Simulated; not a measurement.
# RbBr (Fm-3m): a volume series of phonon spectra, part 2 of 3

Wanted: mode Grüneisen parameters of RbBr and a free-energy fit over volumes.

Measurements to reproduce:
- volume expansion coefficient 117 1e-6/K near room temperature (given in “Descriptors for thermal expansion in solids”, 2017, arXiv:1701.03966)

DFT PBE, scalar-relativistic, plane waves, PAW.

So far. Step 2 (A first coarse run): The start is under 1.0 GPa at this level and looks like an insulator or semiconductor on this mesh. Step 4 (Relaxing to small residual forces and stress): The residual pressure is 0.0026 GPa, small enough for phonons.

The database entry behind the starting cell differs from later determinations by our own check (about 0.5 % short), so it need not match the best structure at ambient conditions.

### 5. Phonons, V/V0 1

Phonons at this volume give one point of F(V, T); meshes stay fixed along the series.

File input.yaml:

```yaml
crystal:
  lattice:
    - [0.0, 3.5086791881, 3.5086791881]
    - [3.5086791881, 0.0, 3.5086791881]
    - [3.5086791881, 3.5086791881, 0.0]
  atoms:
    - { symbol: Rb, position: [0.0, 0.0, 0.0] }
    - { symbol: Br, position: [0.5, 0.5, 0.5] }
kpoints:
  mp_grid: { grid: [8, 8, 8] }
hamiltonian:
  xc: pbe
scf:
  occupations: { method: fixed }
output:
  eigenvalues: true
phonons:
  method: dfpt
  dielectric: true
  rigid_motions: translations
  qmesh: [4, 4, 4]
  temperatures: { t_max: 1000, t_step: 50 }
  qpath:
    path:
      - [[0.0, 0.0, 0.0], [0.5, 0.0, 0.5], [0.625, 0.25, 0.625]]
      - [[0.375, 0.375, 0.75], [0.0, 0.0, 0.0], [0.5, 0.5, 0.5], [0.5, 0.25, 0.75], [0.5, 0.0, 0.5]]
    npoints: 10
```

Started as:

```
dft run input.yaml --threads 2 --pin off --max-ram 5120MiB --backend cpu --events-out ev --progress --plain --runs-dir out
```

Numbers of over 12 decimals in the logs are rounded to 6 here.

The program printed:

```text
[...]
Crystal: 2 atoms, lattice volume = 86.390 Å³
Basis set: ecut = 420 eV, 1687 PW (Γ), exchange–correlation on 72×72×72 points (8 copies of the dense FFT grid, shifted against one another)
Bands: 12, of which v1, the nominal top of the filled ones, is band 8 counted from 1 (7 counted from 0)
Symmetry: 48 space group operations
k-points: 59 of 512 (irreducible under 8 space group operations, time reversal used)
[...]
SCF iter   1: F=—  HF=-6054.070310 eV  |F-HF|=—  |Δ(HF+E_count)|=         —  Δρ=2.07e-4  dr2=8.14e-5  ethr=1.77e-3  ⟨swp⟩=6.2  Hψ=4091  notcnv=0  defer=110
[...]
SCF iter   7: F=-6054.070563 eV  HF=-6054.070563 eV  |F-HF|=3.73e-11  |Δ(HF+E_count)|=   2.60e-9  Δρ=8.60e-8  dr2=5.01e-12  ethr=1.00e-12  ⟨swp⟩=11.3  Hψ=5458  notcnv=0
SCF 1 converged in 7 iterations: F = -6054.070563 eV  dr2 = 5.01e-12
[...]
DFPT response loops at Γ: preconditioner auto → none (the input reference at scf.mixing.eps_inf says where Resta's filter doesn't serve); β = 0.50; Broyden in place of MSR1
NSCF: frozen V_eff on 29 k-points
[...]
DFPT response loops at q = (0, 0, -0.5) (fractional): preconditioner auto → Resta (q_TF=auto, 2.060 Å⁻¹)  ε∞=3.8 (no band partly filled); β = 1.00, the filter's whole step (`scf.mixing.beta` (0.50) is not read by the response loops at its default; to damp them type it under 1.00, their step now; it binds the ground state too); Broyden in place of MSR1
[...]
SCF converged after 7 iterations
Free energy (F): -6054.070563 eV
[...]
Internal energy: -6054.070563 eV  (E = F + TS)
E sigma→0 (E₀):  -6054.070563 eV
Fermi energy:    0.764038 eV
[...]
--- Band table (eV; the first three rows and the last of 59) ---
  k-point 0: bands = [... 4 lower, -7.8744, 0.7640, 0.7640, 0.7640, 4.9550, 8.0185, 8.0185, 8.0185]
  k-point 1: bands = [... 4 lower, -7.8700, 0.6020, 0.7179, 0.7179, 5.3040, 7.9180, 8.1915, 8.1915]
  k-point 2: bands = [... 4 lower, -7.8592, 0.2709, 0.6107, 0.6107, 6.1461, 7.8468, 8.6892, 8.6892]
  k-point 58: bands = [... 4 lower, -7.8632, 0.3388, 0.4362, 0.4362, 7.7671, 7.7671, 8.7336, 9.0936]
--- Phonons (Γ-DFPT): 2 representative perturbations + reference, on 59 of 512 k-points (Σ response iterations 6) ---
  k mesh reduced under 8 symmetry operations, with k and −k counted as one. Each operation leaves every solved perturbation unchanged. A smaller set is not considered because the run solves the response to a homogeneous field
  ASR residual: 1.062e-4 → 0.000e0 eV/Å²; symmetrization residual: 1.211e-6 eV/Å²
  ASR residual per site (eV/Å²): 5.44e-5 1.06e-4
  Γ frequencies (cm⁻¹): 0.00 0.00 0.00 76.14 76.14 76.14
  ε∞ (high-frequency dielectric tensor):
        2.460113    -0.000000     0.000000
        0.000000     2.460113    -0.000000
        0.000000     0.000000     2.460113
  ε⁰ (static dielectric tensor: ions relaxed, cell fixed):
        5.685246    -0.000000    -0.000000
        0.000000     5.685246     0.000000
       -0.000000     0.000000     5.685246
  ε⁰ − ε∞ (ionic part):
        3.225133     0.000000    -0.000000
        0.000000     3.225133     0.000000
       -0.000000     0.000000     3.225133
  softest optical mode at Γ: 76.14 cm⁻¹; the repairs (sum rule, projections) moved no ω² at Γ by more than (0.62 cm⁻¹)²
  Born effective charges Z* (e; rows j = field, columns β = displacement):
    site 0:
         1.16424    0.00000   -0.00000
         0.00000    1.16424    0.00000
         0.00000   -0.00000    1.16424
    site 1:
        -1.16424   -0.00000    0.00000
         0.00000   -1.16424   -0.00000
         0.00000    0.00000   -1.16424
  Z* charge neutrality: 3.561e-5 e pre-enforcement
  k-mesh period / interband length: 39.7 Å / 1.39 Å = 28.53 at k = (0.0000, 0.0000, 0.0000), direct gap 4.191 eV — 14 or more, which is no proof of convergence
  optical modes at Γ without the LO–TO term, one row a degenerate level:
      ω (cm⁻¹)  modes    IR ((D/Å)²/amu)
         76.14      3             2.2717
  optical modes at Γ + LO–TO along q̂ = [1.0000, 0.0000, 0.0000]:
      ω (cm⁻¹)  modes    IR ((D/Å)²/amu)
         76.14      2             1.5145
        115.74      1             0.7572
  optical modes at Γ + LO–TO along q̂ = [0.0000, 1.0000, 0.0000]:
      ω (cm⁻¹)  modes    IR ((D/Å)²/amu)
         76.14      2             1.5145
        115.74      1             0.7572
  optical modes at Γ + LO–TO along q̂ = [0.0000, 0.0000, 1.0000]:
      ω (cm⁻¹)  modes    IR ((D/Å)²/amu)
         76.14      2             1.5145
        115.74      1             0.7572
--- Phonons (arbitrary-q DFPT): 8 irreducible q on the 4×4×4 mesh ---
  q = [0.0000, 0.0000, 0.0000] (star 1, of the zone-centre solve; hermiticity 2.75e-6, symmetrization 1.01e-14): -0.00 -0.00 0.00 76.14 76.14 76.14
  q = [0.0000, 0.0000, 0.2500] (star 8, 2 solved perturbations on 288 of 512 k-point pairs; hermiticity 2.06e-6, symmetrization 3.40e-13): 32.94 32.94 46.83 72.05 72.05 108.37
[...]
q = [0.0000, 0.2500, 0.2500] (star 6, 4 solved perturbations in 528 linear systems a pass and spin channel, the states on 164 of 512 k-point pairs; hermiticity 1.11e-6, symmetrization 1.91e-13): 23.90 23.90 60.17 77.28 77.28 92.32
[...]
sum rule: each row above includes the acoustic sum rule's correction from the zone centre's row sums; it moved no ω² by more than (0.60 cm⁻¹)²
  mesh force constants: q→R imaginary residual 4.39e-18; ASR residual 1.062e-4 → 0.000e0 eV/Å²; symmetrization residual 1.332e-15 eV/Å²
  interpolated dispersion: 63 rows × 6 modes
  density of states and harmonic sums: on the 16×16×16 q-mesh, interpolated from the force constants of a 4×4×4 supercell (with the dipole–dipole term)
  largest difference from the sums on the solved wave vectors: F 1.55e-2 eV, S 1.95e-5 and C_V 3.97e-6 eV/K
  zero-point energy: 0.023609 eV/cell   skipped modes (ω ≤ 0): 3   left out of the sums: 1.22e-4 of the cell's modes: C_V's classical limit lies that fraction below 3 k_B per atom; for a crystal, a wire or a layer, F and S can be off by more, and a phonons.interpolated_qmesh denser along its periods is the remedy for the sampling
```

It took 3.4 min on 2 threads of Arm Neoverse V1, shared host; peak memory 1.2 GiB; 6.8 min of CPU time.

This step gave:

* Γ frequencies: 0, 0, 0, 76.14, 76.14, 76.14 cm⁻¹ (negative: imaginary)
* lowest frequency on the path: 0 cm⁻¹
* zero-point energy: 0.02361 eV/cell
* point group: m-3m
* highest frequency: 115.7 cm⁻¹
* Debye temperature from the second moment: 123 K

LO-TO term included. Phonon branches along the path, in cm⁻¹:

| point | branch 1 | branch 2 | branch 3 | branch 4 | branch 5 | branch 6 |
| --- | --- | --- | --- | --- | --- | --- |
| Γ | 0 | 0 | 0 | 76 | 76 | 116 |
| X | 33 | 33 | 59 | 78 | 78 | 81 |
| U | 43 | 54 | 56 | 73 | 80 | 80 |
| jump to K | 43 | 54 | 56 | 73 | 80 | 80 |
| Γ | 0 | 0 | 0 | 76 | 76 | 116 |
| L | 56 | 56 | 60 | 60 | 83 | 87 |
| W | 49 | 49 | 64 | 67 | 80 | 80 |
| X | 33 | 33 | 59 | 78 | 78 | 81 |

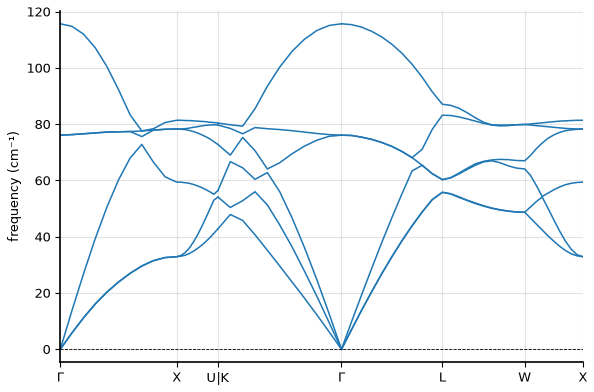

Phonon branches along the path.

The phonon density of states has structure finer than the step of the table below, so its rows give means over 10 cm⁻¹, whole bins alone (the curve runs from 0.5 to 116 cm⁻¹). Peaks (cm⁻¹: height): 54.5: 0.121, 61.5: 0.154, 77.5: 0.247, 79.5: 0.297.

Tetrahedra on 16 16 16, mean over bins of 1 cm⁻¹. The phonon density of states by wavenumber; means over each step:

| wavenumber (cm⁻¹) | phonon density of states (1/cm⁻¹/cell) |
| --- | --- |
| 10 | 0.00231 |
| 20 | 0.0113 |
| 30 | 0.0358 |
| 40 | 0.0658 |
| 50 | 0.0902 |
| 60 | 0.0851 |
| 70 | 0.109 |
| 80 | 0.149 |
| 90 | 0.0269 |
| 100 | 0.0158 |
| 110 | 0.00814 |

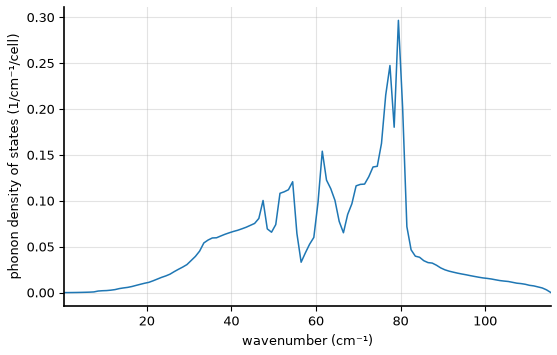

Phonon density of states against wavenumber.

Harmonic. Thermo, by row:

| T (K) | F_vib (meV/atom) | S (J/mol-atom/K) | C_V (J/mol-atom/K) |
| --- | --- | --- | --- |
| 0 | 11.8 | 0 | 0 |
| 50 | 8.96 | 14.69 | 18.84 |
| 100 | -2.81 | 29.5 | 23.16 |
| 150 | -20.74 | 39.11 | 24.12 |
| 200 | -42.9 | 46.11 | 24.48 |
| 250 | -68.27 | 51.59 | 24.64 |
| 300 | -96.21 | 56.09 | 24.73 |
| 350 | -126.3 | 59.91 | 24.79 |
| 400 | -158.2 | 63.22 | 24.82 |
| 450 | -191.7 | 66.15 | 24.85 |
| 500 | -226.7 | 68.76 | 24.86 |
| 550 | -263 | 71.14 | 24.88 |
| 600 | -300.4 | 73.3 | 24.89 |
| 650 | -338.9 | 75.29 | 24.9 |
| 700 | -378.4 | 77.14 | 24.9 |
| 750 | -418.8 | 78.86 | 24.91 |
| 800 | -460.1 | 80.46 | 24.91 |
| 850 | -502.2 | 81.97 | 24.91 |
| 900 | -545.1 | 83.4 | 24.92 |
| 950 | -588.6 | 84.75 | 24.92 |
| 1000 | -632.9 | 86.02 | 24.92 |

The modes has structure finer than the step of the table below, so its rows give means over 10 cm⁻¹, whole bins alone (the curve runs from -10 to 129 cm⁻¹). Peaks (cm⁻¹: height): Br 78.1: 0.112; Rb 53.7: 0.0629, 78.1: 0.0969.

Phonopy on the run's constants, 15x15x15 mesh, Gaussian sigma 2.0 cm⁻¹. Modes against wavenumber; means over each step; values in 1/cm⁻¹/cell:

| wavenumber (cm⁻¹) | Br | Rb |
| --- | --- | --- |
| 0 | 6.3e-5 | 6.8e-5 |
| 10 | 0.00129 | 0.00138 |
| 20 | 0.00568 | 0.00614 |
| 30 | 0.0172 | 0.0191 |
| 40 | 0.0298 | 0.0352 |
| 50 | 0.0326 | 0.0517 |
| 60 | 0.0470 | 0.0397 |
| 70 | 0.0637 | 0.0522 |
| 80 | 0.0777 | 0.0679 |
| 90 | 0.0128 | 0.0143 |
| 100 | 0.00785 | 0.00798 |
| 110 | 0.00417 | 0.00403 |
| 120 | 2.4e-4 | 2.3e-4 |

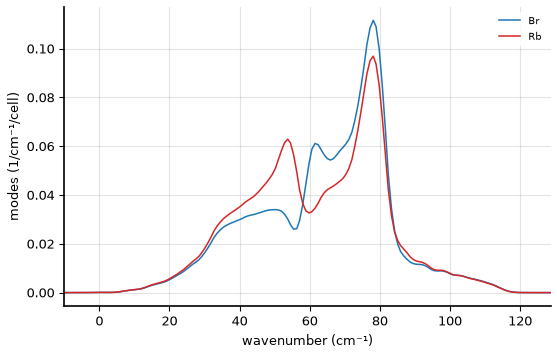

Modes, plotted against wavenumber.

Born charge (rows field, columns displacement) (e), principal values of the symmetric part by kind of site:

| atom | atoms with these values | low | middle | high | mean |
| --- | --- | --- | --- | --- | --- |
| Rb1 | 1 | 1.16 | 1.16 | 1.16 | 1.16 |
| Br2 | 1 | -1.16 | -1.16 | -1.16 | -1.16 |

In full for Br2:

```
-1.16  0.00  0.00
 0.00 -1.16  0.00
 0.00  0.00 -1.16
```

ε∞:

```
2.46 0.00 0.00
0.00 2.46 0.00
0.00 0.00 2.46
```

No LO-TO term. Modes at Γ, with each element's share of the kinetic energy:

| mode | frequency (cm⁻¹) | symmetry | Rb % | Br % |
| --- | --- | --- | --- | --- |
| 1 | 0.0 | T1u | 52 | 48 |
| 2 | 0.0 | T1u | 52 | 48 |
| 3 | 0.0 | T1u | 52 | 48 |
| 4 | 76.1 | T1u | 48 | 52 |
| 5 | 76.1 | T1u | 48 | 52 |
| 6 | 76.1 | T1u | 48 | 52 |

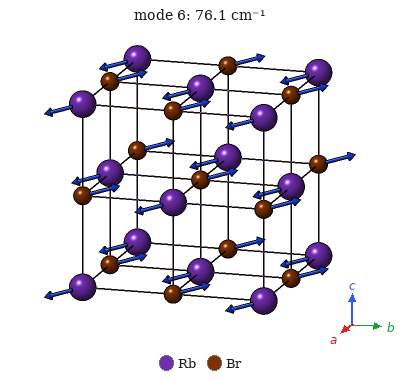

Displacement patterns of mode 6 at Γ; arrows are exaggerated. Some periodic images of atoms are drawn too.

No mode is imaginary beyond numerical noise at the solved wavevectors.

### 6. A cell at another volume, V/V0 1.015

Symmetry fixes every atom, so a single point at the scaled cell gives the energy and pressure of this member.

The cell differs from the one that the last finished run ended in (a 4.962 → 4.987 Å, b 4.962 → 4.987 Å, c 4.962 → 4.987 Å).

input.yaml, the sections that differ from step 5:

```yaml
crystal:
  lattice:
    - [0.0, 3.5261355908, 3.5261355908]
    - [3.5261355908, 0.0, 3.5261355908]
    - [3.5261355908, 3.5261355908, 0.0]
  atoms:
    - { symbol: Rb, position: [0.0, 0.0, 0.0] }
    - { symbol: Br, position: [0.5, 0.5, 0.5] }
output:
  forces: true
  stress: true
  eigenvalues: true
# kpoints, hamiltonian, scf: as in step 5
# phonons: removed
```

The program printed:

```text
[...]
Crystal: 2 atoms, lattice volume = 87.685 Å³
Basis set: ecut = 420 eV, 1687 PW (Γ), exchange–correlation on 72×72×72 points (8 copies of the dense FFT grid, shifted against one another)
Bands: 12, of which v1, the nominal top of the filled ones, is band 8 counted from 1 (7 counted from 0)
Symmetry: 48 space group operations
[...]
k-points: 29 of 512
[...]
SCF iter   1: F=—  HF=-6054.069649 eV  |F-HF|=—  |Δ(HF+E_count)|=         —  Δρ=2.10e-4  dr2=8.82e-5  ethr=1.77e-3  ⟨swp⟩=6.3  Hψ=2007  notcnv=0  defer=52
[...]
SCF iter   6: F=-6054.069887 eV  HF=-6054.069887 eV  |F-HF|=2.20e-9  |Δ(HF+E_count)|=   4.35e-8  Δρ=8.07e-7  dr2=1.29e-9  ethr=3.79e-10  ⟨swp⟩=8.4  Hψ=2362  notcnv=0
SCF 1 converged in 6 iterations: F = -6054.069887 eV  dr2 = 1.29e-9
[...]
SCF converged after 6 iterations
Free energy (F): -6054.069887 eV
[...]
Internal energy: -6054.069887 eV  (E = F + TS)
E sigma→0 (E₀):  -6054.069887 eV
Fermi energy:    0.673585 eV
[...]
--- Stress (GPa, compression-positive) ---
       -0.167675      -0.000000      -0.000000
        0.000000      -0.167675       0.000000
        0.000000       0.000000      -0.167675
  P = ⅓ Tr σ = -0.1677 GPa (-1.677 kbar)
--- Band table (eV; the first three rows and the last of 29) ---
  k-point 0: bands = [... 4 lower, -7.9981, 0.6736, 0.6736, 0.6736, 4.8296, 7.9197, 7.9197, 7.9197]
  k-point 1: bands = [... 4 lower, -7.9940, 0.5160, 0.6292, 0.6292, 5.1727, 7.8184, 8.0901, 8.0901]
  k-point 2: bands = [... 4 lower, -7.9843, 0.1936, 0.5261, 0.5261, 6.0043, 7.7408, 8.5802, 8.5802]
  k-point 28: bands = [... 4 lower, -7.9881, 0.2611, 0.3502, 0.3502, 7.6579, 7.6579, 8.5800, 8.9424]
```

Run time: 1.1 s. Hardware: 2 threads; peak memory 0.32 GiB.

Numbers from this step:

| Property | Result |
| --- | --- |
| pressure | -0.1677 GPa |
| gap on the k-mesh | 4.156 eV |
| volume per atom | 43.84 Å³ |

At this level the gap is 4.16 eV on the k-mesh of the self-consistent run, which can miss the band edges.

### 7. Phonons, V/V0 1.015

The same q-mesh and k-mesh are kept at every volume, so that much of their error can cancel in the differences.

input.yaml, the sections that differ from step 6:

```yaml
output:
  eigenvalues: true
phonons:
  method: dfpt
  dielectric: true
  rigid_motions: translations
  qmesh: [4, 4, 4]
  temperatures: { t_max: 1000, t_step: 50 }
  qpath:
    path:
      - [[0.0, 0.0, 0.0], [0.5, 0.0, 0.5], [0.625, 0.25, 0.625]]
      - [[0.375, 0.375, 0.75], [0.0, 0.0, 0.0], [0.5, 0.5, 0.5], [0.5, 0.25, 0.75], [0.5, 0.0, 0.5]]
    npoints: 10
# crystal, kpoints, hamiltonian, scf: as in step 6
```

The program printed:

```text
[...]
Crystal: 2 atoms, lattice volume = 87.685 Å³
Basis set: ecut = 420 eV, 1687 PW (Γ), exchange–correlation on 72×72×72 points (8 copies of the dense FFT grid, shifted against one another)
Bands: 12, of which v1, the nominal top of the filled ones, is band 8 counted from 1 (7 counted from 0)
Symmetry: 48 space group operations
k-points: 59 of 512 (irreducible under 8 space group operations, time reversal used)
[...]
optical modes at Γ + LO–TO along q̂ = [0.0000, 1.0000, 0.0000]:
      ω (cm⁻¹)  modes    IR ((D/Å)²/amu)
         73.19      2             1.5187
        113.66      1             0.7594
  optical modes at Γ + LO–TO along q̂ = [0.0000, 0.0000, 1.0000]:
      ω (cm⁻¹)  modes    IR ((D/Å)²/amu)
         73.19      2             1.5187
        113.66      1             0.7594
--- Phonons (arbitrary-q DFPT): 8 irreducible q on the 4×4×4 mesh ---
[...]
interpolated dispersion: 63 rows × 6 modes
[...]
[key lines of the parts left out:]
SCF converged after 7 iterations
Free energy (F): -6054.069887 eV
Fermi energy:    0.673545 eV
```

Elapsed: 3.5 min, on 2 threads; peak memory 1.3 GiB.

LO-TO term included. The phonon branches at the labelled points (cm⁻¹):

| point | branch 1 | branch 2 | branch 3 | branch 4 | branch 5 | branch 6 |
| --- | --- | --- | --- | --- | --- | --- |
| Γ | 0 | 0 | 0 | 73 | 73 | 114 |
| X | 33 | 33 | 60 | 75 | 75 | 78 |
| U | 42 | 54 | 56 | 70 | 77 | 77 |
| jump to K | 42 | 54 | 56 | 70 | 77 | 77 |
| Γ | 0 | 0 | 0 | 73 | 73 | 114 |
| L | 54 | 54 | 58 | 58 | 82 | 86 |
| W | 49 | 49 | 62 | 65 | 77 | 77 |
| X | 33 | 33 | 60 | 75 | 75 | 78 |

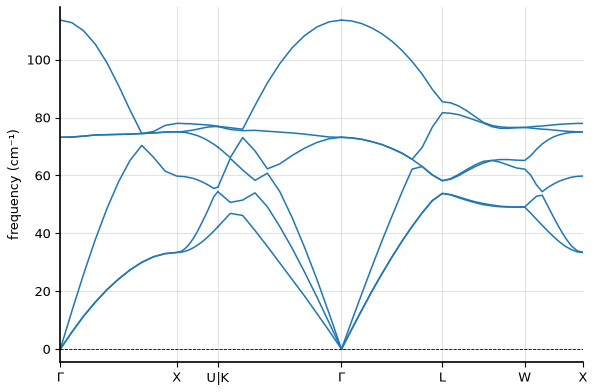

Phonon branches along the path.

No mode is imaginary beyond numerical noise at the solved wavevectors. The highest zone-centre mode (no LO–TO term) moved by -3.9 % for a volume change of +1.5 %.

### 8. Single point at a scaled cell, V/V0 0.985

Symmetry fixes every atom, so a single point at the scaled cell gives the energy and pressure of this member.

The cell differs from the one that the last finished run ended in (a 4.987 → 4.937 Å, b 4.987 → 4.937 Å, c 4.987 → 4.937 Å).

input.yaml, the sections that differ from step 7:

```yaml
crystal:
  lattice:
    - [0.0, 3.4910473368, 3.4910473368]
    - [3.4910473368, 0.0, 3.4910473368]
    - [3.4910473368, 3.4910473368, 0.0]
  atoms:
    - { symbol: Rb, position: [0.0, 0.0, 0.0] }
    - { symbol: Br, position: [0.5, 0.5, 0.5] }
output:
  forces: true
  stress: true
  eigenvalues: true
# kpoints, hamiltonian, scf: as in step 7
# phonons: removed
```

The program printed:

```text
[...]
Crystal: 2 atoms, lattice volume = 85.094 Å³
Basis set: ecut = 420 eV, 1687 PW (Γ), exchange–correlation on 72×72×72 points (8 copies of the dense FFT grid, shifted against one another)
Bands: 12, of which v1, the nominal top of the filled ones, is band 8 counted from 1 (7 counted from 0)
Symmetry: 48 space group operations
[...]
k-points: 29 of 512
[...]
P = ⅓ Tr σ = 0.1887 GPa (1.887 kbar)
--- Band table (eV; the first three rows and the last of 29) ---
  k-point 0: bands = [... 4 lower, -7.7476, 0.8579, 0.8579, 0.8579, 5.0849, 8.1200, 8.1200, 8.1200]
  k-point 1: bands = [... 4 lower, -7.7426, 0.6912, 0.8098, 0.8098, 5.4399, 8.0203, 8.2957, 8.2957]
  k-point 2: bands = [... 4 lower, -7.7307, 0.3511, 0.6984, 0.6984, 6.2926, 7.9560, 8.8011, 8.8011]
  k-point 28: bands = [... 4 lower, -7.7351, 0.4192, 0.5257, 0.5257, 7.8794, 7.8794, 8.8914, 9.2492]
[key lines of the parts left out:]
SCF converged after 6 iterations
Free energy (F): -6054.069801 eV
Fermi energy:    0.857888 eV
```

Wall time 1.1 s (2 threads); peak memory 0.32 GiB; 2.1 s of CPU time.

The run ends at a pressure of 0.19 GPa.

### 9. Lattice dynamics at this volume, V/V0 0.985

Phonons at this volume give one point of F(V, T); meshes stay fixed along the series.

input.yaml, the sections that differ from step 8:

```yaml
output:
  eigenvalues: true
phonons:
  method: dfpt
  dielectric: true
  rigid_motions: translations
  qmesh: [4, 4, 4]
  temperatures: { t_max: 1000, t_step: 50 }
  qpath:
    path:
      - [[0.0, 0.0, 0.0], [0.5, 0.0, 0.5], [0.625, 0.25, 0.625]]
      - [[0.375, 0.375, 0.75], [0.0, 0.0, 0.0], [0.5, 0.5, 0.5], [0.5, 0.25, 0.75], [0.5, 0.0, 0.5]]
    npoints: 10
# crystal, kpoints, hamiltonian, scf: as in step 8
```

The program printed:

```text
[...]
Crystal: 2 atoms, lattice volume = 85.094 Å³
Basis set: ecut = 420 eV, 1687 PW (Γ), exchange–correlation on 72×72×72 points (8 copies of the dense FFT grid, shifted against one another)
Bands: 12, of which v1, the nominal top of the filled ones, is band 8 counted from 1 (7 counted from 0)
Symmetry: 48 space group operations
k-points: 59 of 512 (irreducible under 8 space group operations, time reversal used)
[...]
optical modes at Γ + LO–TO along q̂ = [0.0000, 1.0000, 0.0000]:
      ω (cm⁻¹)  modes    IR ((D/Å)²/amu)
         79.16      2             1.5101
        117.91      1             0.7551
  optical modes at Γ + LO–TO along q̂ = [0.0000, 0.0000, 1.0000]:
      ω (cm⁻¹)  modes    IR ((D/Å)²/amu)
         79.16      2             1.5101
        117.91      1             0.7551
--- Phonons (arbitrary-q DFPT): 8 irreducible q on the 4×4×4 mesh ---
[...]
interpolated dispersion: 63 rows × 6 modes
[...]
[key lines of the parts left out:]
SCF converged after 6 iterations
Free energy (F): -6054.069801 eV
Fermi energy:    0.857823 eV
```

The job ended after 3.6 min (2 threads; peak memory 1.2 GiB).

No mode is imaginary beyond numerical noise at the solved wavevectors. The highest zone-centre mode (no LO–TO term) moved by +4.0 % for a volume change of -1.5 %.

(Part 2 of 3 ends here.)

[Logs are printed without paths, hosts, clocks, repeated set-up lines and the standing remarks that a program may print on its own settings, such as how far it seeks lower states.]

[Hosts, paths, dates, database ids (printed as entryN), source tags and the programs' standing remarks are cut or masked in the printed files.]

[A step with changed settings may run another functional than the one named; its input shows which.]

[Of the runs on displaced cells, only some may be shown.]
